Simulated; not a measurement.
# CaHg: single-point calculation

- system: CaHg (2 atoms in the cell)
- method: DFT PBE, spin-orbit coupling, plane waves, PAW; levels and slopes on a dense k mesh at the converged density

The structure derives from a Materials Project entry.

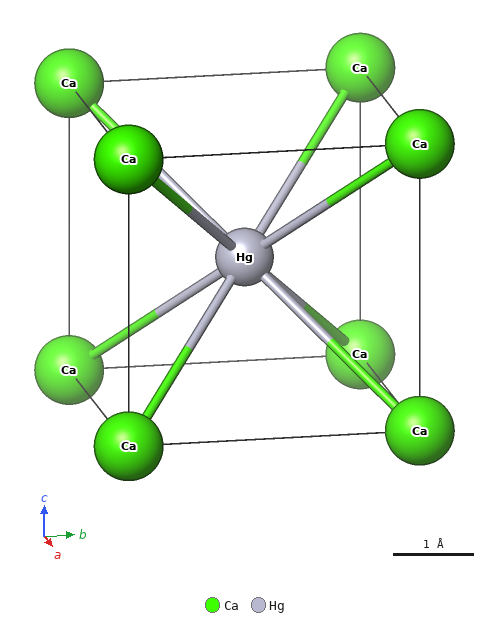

*The structure (ball-and-stick view of the cell of the calculation, seen slightly off an axis).*

Near neighbours in the crystal (not all of them lie inside the picture): Ca has 8 Hg at 3.25 Å; Hg has 8 Ca at 3.25 Å.

Key numbers:

| quantity | value |
| --- | --- |
| outcome | converged |
| space group (tolerance 0.01 Å) | Pm-3m (221) |
| electrons treated | 30 |
| free energy | −15672.1889 eV |
| Fermi energy | 10.960 eV |
| net moment of the cell | 0.00 μB |
| integrated absolute moment | 0.00 μB |
| pressure | 0.90 GPa |
| largest force (length of the vector) | under 0.001 eV/Å |
| hardware | 1 thread of Arm Neoverse V1, 24 GiB of memory available, shared host |
| wall time | 5.2 min |
| peak memory | 1.4 GiB |

Input file:
```yaml
crystal:
  lattice:
    - [3.75465468, 0.0, 0.0]
    - [0.0, 3.75465468, 0.0]
    - [0.0, 0.0, 3.75465468]
  atoms:
    - { symbol: Ca, position: [0.0, 0.0, 0.0] }
    - { symbol: Hg, position: [0.5, 0.5, 0.5] }
basis:
  ecutwfc: 420
kpoints:
  mp_grid: { grid: [10, 10, 10] }
hamiltonian:
  xc: pbe
scf:
  occupations: { method: gaussian, width: 0.05 }
output:
  forces: true
  eigenvalues: true
  eigenstates:
    nscf_kmesh: { grid: [28, 28, 28] }
    top_band: c12
    de_dk: true
    localisation: true
  stress: true
checkpoint:
  write: ck
  compress: false
  write_wavefunctions: false
  write_every: 100000
magnetization:
  noncollinear: true
  spin_orbit: true
```

Launched with:
```bash
dft run input.yaml --threads 1 --pin off --max-ram 3072MiB --backend cpu --events-out ev --progress --plain --runs-dir out
```

The program's output:
```
Engine: dft, aarch64-unknown-linux-gnu
Pseudopotentials: kind: paw_fr
Pseudopotential: Ca, paw_fr, valence charge 10, recommended cutoff 420 eV (normal), Ca.paw#standard-fr
Pseudopotential: Hg, paw_fr, valence charge 20, recommended cutoff 420 eV (normal), Hg.paw#standard-fr
Functional definition: PBE
  parameter kappa = 0.804
  parameter beta = 0.06672455060314922
  exchange = pbe_x(kappa = kappa, mu = beta*pi^2/3)
  correlation = pbe_c(beta = beta)
non-collinear run that drives no moment, with spin-orbit: no starting moment large enough to seed its density (crystal.atoms[].spin), no starting occupations that ask for one, no magnetisation constraint and no magnetic field, so the semilocal B_xc is pinned to zero
Crystal: 2 atoms, lattice volume = 52.931 Å³
Basis set: ecut = 420 eV, 1021 PW (Γ), exchange–correlation on 54×54×54 points (8 copies of the dense FFT grid, shifted against one another)
Bands: 38, of which v1, the nominal top of the filled ones, is band 30 counted from 1 (29 counted from 0)
Symmetry: 48 space group operations + 48 with time reversal
Magnetic group: BNS 221.93 (UNI 1595), of the structure as read, at distance tolerance 3.8e-5 Å
k-points: 56 of 1000
Projection manifold: j_resolved (fully-relativistic pseudo-atomic orbitals)
Non-local potential: Ca, projectors of the file, l = 0: 3, l = 1: 4, l = 2: 4
Non-local potential: Hg, projectors of the file, l = 0: 3, l = 1: 4, l = 2: 4, l = 3: 2
PAW form: soft (Blöchl's): semilocal exchange-correlation on the pseudo side does not see the compensation charge
PAW one-centre angular grid: Ca, 110 points (default); XC on 64 Gauss nodes
PAW one-centre angular grid: Hg, 590 points (default); XC on 64 Gauss nodes
Initial density: superposition of atomic densities (chi_scale 0.1, normalization cell, long waves kept (reshape's long-wave potential 0.00 eV rms))
Initial wavefunctions: pseudopotential atomic-orbital guess
Functional: x = pbe(κ = 0.804, μ = 0.2195149727645171), c = pbe(β = 0.06672455060314922)
SCF iter   1: F=—  HF=-15675.050624 eV  |F-HF|=—  |Δ(HF+E_count)|=         —  Δρ=1.05e-1  dr2=1.11e1  dr2_m=0.00e0 (ungated)  ethr=3.10e-3  |M|=0.00e0 ∫|m|=0.00e0 μB  |m|>n=0.0e0 m-floor=0.0e0 τ_xc=0.0e0  β_m=0.30  ⟨swp⟩=10.9  Hψ=5990  notcnv=0  defer=2
preconditioner: auto → Kerker (q_TF=auto, 2.482 Å⁻¹)  [metal: Δε(μ)=0.016 eV  Ē_g=5.024 eV  σ=0.050 eV  W_gap=0.17  n_scr=18 (ndim 8)  ℏωp=19.1 eV  f_vac=0.000  D(μ)=1.76/eV (n_scr^D=18)]
spin=Noncollinear: Kerker preconditioning applied to the charge; magnetization (m_x, m_y, m_z) channels mix plain (no charge-response kernel on spin).
SCF iter   2: F=—  HF=-15673.252751 eV  |F-HF|=—  |Δ(HF+E_count)|=    1.80e0  Δρ=5.48e-2  dr2=3.53e0  dr2_m=0.00e0 (ungated)  ethr=3.10e-3  |M|=0.00e0 ∫|m|=0.00e0 μB  |m|>n=0.0e0 m-floor=0.0e0 τ_xc=0.0e0  β_m=0.46  ⟨swp⟩=2.8  Hψ=1883  notcnv=0  defer=170
SCF iter   3: F=—  HF=-15672.298557 eV  |F-HF|=—  |Δ(HF+E_count)|=   9.54e-1  Δρ=1.66e-2  dr2=3.22e-1  dr2_m=0.00e0 (ungated)  ethr=3.10e-3  |M|=0.00e0 ∫|m|=0.00e0 μB  |m|>n=0.0e0 m-floor=0.0e0 τ_xc=0.0e0  β_m=0.73  ⟨swp⟩=3.2  Hψ=1933  notcnv=0  defer=162
SCF iter   4: F=—  HF=-15672.218026 eV  |F-HF|=—  |Δ(HF+E_count)|=   8.05e-2  Δρ=1.10e-2  dr2=9.23e-2  dr2_m=0.00e0 (ungated)  ethr=1.07e-3  |M|=0.00e0 ∫|m|=0.00e0 μB  |m|>n=0.0e0 m-floor=0.0e0 τ_xc=0.0e0  β_m=0.87  ⟨swp⟩=3.2  Hψ=2005  notcnv=0  defer=158
SCF iter   5: F=—  HF=-15672.191039 eV  |F-HF|=—  |Δ(HF+E_count)|=   2.70e-2  Δρ=3.16e-3  dr2=7.55e-3  dr2_m=0.00e0 (ungated)  ethr=3.08e-4  |M|=0.00e0 ∫|m|=0.00e0 μB  |m|>n=0.0e0 m-floor=0.0e0 τ_xc=0.0e0  β_m=0.93  ⟨swp⟩=2.4  Hψ=1752  notcnv=0  defer=158
SCF iter   6: F=—  HF=-15672.188941 eV  |F-HF|=—  |Δ(HF+E_count)|=   2.10e-3  Δρ=3.18e-4  dr2=6.15e-5  dr2_m=0.00e0 (ungated)  ethr=2.52e-5  |M|=0.00e0 ∫|m|=0.00e0 μB  |m|>n=0.0e0 m-floor=0.0e0 τ_xc=0.0e0  β_m=0.97  ⟨swp⟩=2.1  Hψ=1548  notcnv=0  defer=156
SCF iter   7: F=—  HF=-15672.188939 eV  |F-HF|=—  |Δ(HF+E_count)|=   1.47e-6  Δρ=5.74e-5  dr2=3.97e-6  dr2_m=0.00e0 (ungated)  ethr=2.05e-7  |M|=0.00e0 ∫|m|=0.00e0 μB  |m|>n=0.0e0 m-floor=0.0e0 τ_xc=0.0e0  β_m=0.98  ⟨swp⟩=2.0  Hψ=1523  notcnv=0  defer=156
SCF iter   8: F=—  HF=-15672.188932 eV  |F-HF|=—  |Δ(HF+E_count)|=   7.33e-6  Δρ=2.14e-5  dr2=4.35e-7  dr2_m=0.00e0 (ungated)  ethr=1.32e-8  |M|=0.00e0 ∫|m|=0.00e0 μB  |m|>n=0.0e0 m-floor=0.0e0 τ_xc=0.0e0  β_m=0.99  ⟨swp⟩=2.0  Hψ=1507  notcnv=0  defer=156
SCF iter   9: F=—  HF=-15672.188936 eV  |F-HF|=—  |Δ(HF+E_count)|=   4.31e-6  Δρ=4.71e-6  dr2=1.45e-8  dr2_m=0.00e0 (ungated)  ethr=1.45e-9  |M|=0.00e0 ∫|m|=0.00e0 μB  |m|>n=0.0e0 m-floor=0.0e0 τ_xc=0.0e0  β_m=1.00  ⟨swp⟩=2.0  Hψ=1313  notcnv=0  defer=156
SCF iter  10: F=—  HF=-15672.188936 eV  |F-HF|=—  |Δ(HF+E_count)|=  8.19e-10  Δρ=6.30e-7  dr2=2.01e-10  dr2_m=0.00e0 (ungated)  ethr=4.85e-11  |M|=0.00e0 ∫|m|=0.00e0 μB  |m|>n=0.0e0 m-floor=0.0e0 τ_xc=0.0e0  β_m=1.00  ⟨swp⟩=2.0  Hψ=1383  notcnv=0  defer=156
SCF iter  11: F=-15672.188936 eV  HF=-15672.188936 eV  |F-HF|=7.28e-12  |Δ(HF+E_count)|=  1.46e-11  Δρ=9.32e-8  dr2=3.84e-12  dr2_m=0.00e0 (ungated)  ethr=1.00e-12  |M|=0.00e0 ∫|m|=0.00e0 μB  |m|>n=0.0e0 m-floor=0.0e0 τ_xc=0.0e0  ⟨swp⟩=10.8  Hψ=6190  notcnv=0
the search or the solves at the SCF's close seem to have found levels that the self-consistency loop had missed (the run counts 2). By its estimate they hold under 1e-12 electrons; where the run keeps them, the occupations were computed again with them
SCF 1 converged in 11 iterations: F = -15672.188936 eV  dr2 = 3.84e-12
  greatest PAW one-centre occupation: 1.000 electrons in one spin orbital (limit 2), on the Hg atom at site 1 (counted from 0), in its partial waves of l = 0
```

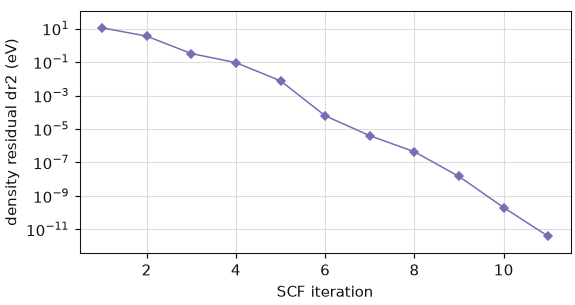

*Convergence of the self-consistent field: density residual dr2 against the SCF iteration.*

The residual falls at every step.

```
NSCF: frozen V_eff on 680 k-points
SCF converged after 11 iterations
Magnetization: |M| = 0.0000 μB,  M = (+0.0000, +0.0000, +0.0000) μB
Absolute magnetization: 0.0000 μB (∫|m|)
  site 0: m = (+0.0000, +0.0000, +0.0000) μB, |m| = 0.0000 μB  (R = 1.34 Å)
  site 1: m = (+0.0000, +0.0000, +0.0000) μB, |m| = 0.0000 μB  (R = 1.34 Å)
Free energy (F): -15672.188936 eV
Harris-Foulkes:  -15672.188936 eV  (|F-HF|=7.28e-12)
Internal energy: -15672.185771 eV  (E = F + TS)
E sigma→0 (E₀):  -15672.187354 eV
Entropy (-TS):   -0.003165 eV (-1.582 meV/atom)
Fermi energy:    10.960011 eV
--- Per-component energies (eV) ---
  E_band       = -588.123913
  E_kinetic    = 882.714071
  E_local      = -3637.997149  (includes V_loc(G=0)·N_el)
  E_nonlocal   = 118.405663
  E_hartree    = 1491.085047
  E_xc         = -359.402790
  E_vxc        = -435.817171  (∫ρ·V_xc dr)
  E_paw        = -10831.521447  (= ΣΔE_a)
  E_vpaw       = -497.600356  (= ΣTr[D̂ρ^β])
  E_aug_tail   = 0.000871  (compensation charges beyond the density's cutoff)
  E_ewald      = -3335.470038
  E_smearing   = -0.003165  (= −TS)
  E_closure    = -0.000000  (closes the sum)
  Σ components = -15672.188936   (vs F -15672.188936, Δ=0.00e0)
--- Forces (eV/Å), atoms counted from 1 ---
  atom   1  Ca     0.00000000    -0.00000000     0.00000000
  atom   2  Hg    -0.00000000     0.00000000     0.00000000
  max |Σ_I F_I| component: 4.68e-29 eV/Å
--- Stress (GPa, compression-positive) ---
        0.904863      -0.000000       0.000000
        0.000000       0.904863       0.000000
        0.000000       0.000000       0.904863
  P = ⅓ Tr σ = 0.9049 GPa (9.049 kbar)
--- Band table (eV; the first three rows and the last of 56) ---
  k-point 0: bands = ["-103.9883", "-103.9883", "-66.0486", "-66.0486", "-47.7543", "-47.7543", "-47.7543", "-47.7543", "-30.3450", "-30.3450", "-11.5675", "-11.5675", "-11.1873", "-11.1873", "-11.1873", "-11.1873", "2.7887", "2.7887", "2.7887", "2.7887", "3.7653", "3.7653", "4.5241", "4.5241", "4.5241", "4.5241", "4.8372", "4.8372", "12.8263", "12.8263", "12.8263", "12.8263", "14.5469", "14.5469", "15.4303", "15.4303", "15.4303", "15.4303"]
  k-point 1: bands = ["-103.9883", "-103.9883", "-66.0486", "-66.0486", "-47.7545", "-47.7545", "-47.7542", "-47.7542", "-30.3442", "-30.3442", "-11.5710", "-11.5710", "-11.1955", "-11.1955", "-11.1865", "-11.1865", "2.7914", "2.7914", "2.8018", "2.8018", "3.8855", "3.8855", "4.5284", "4.5284", "4.5390", "4.5390", "4.8290", "4.8290", "12.5736", "12.5736", "12.8189", "12.8189", "14.2576", "14.2576", "14.8864", "14.8864", "15.1152", "15.1152"]
  k-point 2: bands = ["-103.9883", "-103.9883", "-66.0486", "-66.0486", "-47.7549", "-47.7549", "-47.7542", "-47.7542", "-30.3420", "-30.3420", "-11.5813", "-11.5813", "-11.2159", "-11.2159", "-11.1843", "-11.1843", "2.7985", "2.7985", "2.8302", "2.8302", "4.2114", "4.2114", "4.5383", "4.5383", "4.6173", "4.6173", "4.8092", "4.8092", "11.6174", "11.6174", "12.7991", "12.7991", "13.8866", "13.8866", "14.2826", "14.2826", "14.8086", "14.8086"]
  k-point 55: bands = ["-103.9883", "-103.9883", "-66.0491", "-66.0491", "-47.7569", "-47.7569", "-47.7569", "-47.7569", "-30.3203", "-30.3203", "-11.6592", "-11.6592", "-11.2855", "-11.2855", "-11.2855", "-11.2855", "2.8729", "2.8729", "2.8729", "2.8729", "4.4313", "4.4313", "4.9278", "4.9278", "4.9278", "4.9278", "9.3284", "9.3284", "9.8250", "9.8250", "10.5734", "10.5734", "10.5734", "10.5734", "16.1186", "16.1186", "16.1186", "16.1186"]
--- Fermi surface from the table of eigenstates, both spin states counted (twice the sheets' area in a run without spin) ---
  How far the three rows differ hints at the mesh's error and does not bound it.
  reading                E - E_F (eV)   area (Å⁻²)  resistivity times mean free path along x, y, z (Ω·m²), under one mean free path over the surface
  by tetrahedra                0.0782       24.237  1.2614e-15  1.2614e-15  1.2614e-15
  by the states' slopes        0.0723       24.311  1.2575e-15  1.2575e-15  1.2575e-15
  on every second point        0.0862       23.103  1.3233e-15  1.3233e-15  1.3233e-15
```
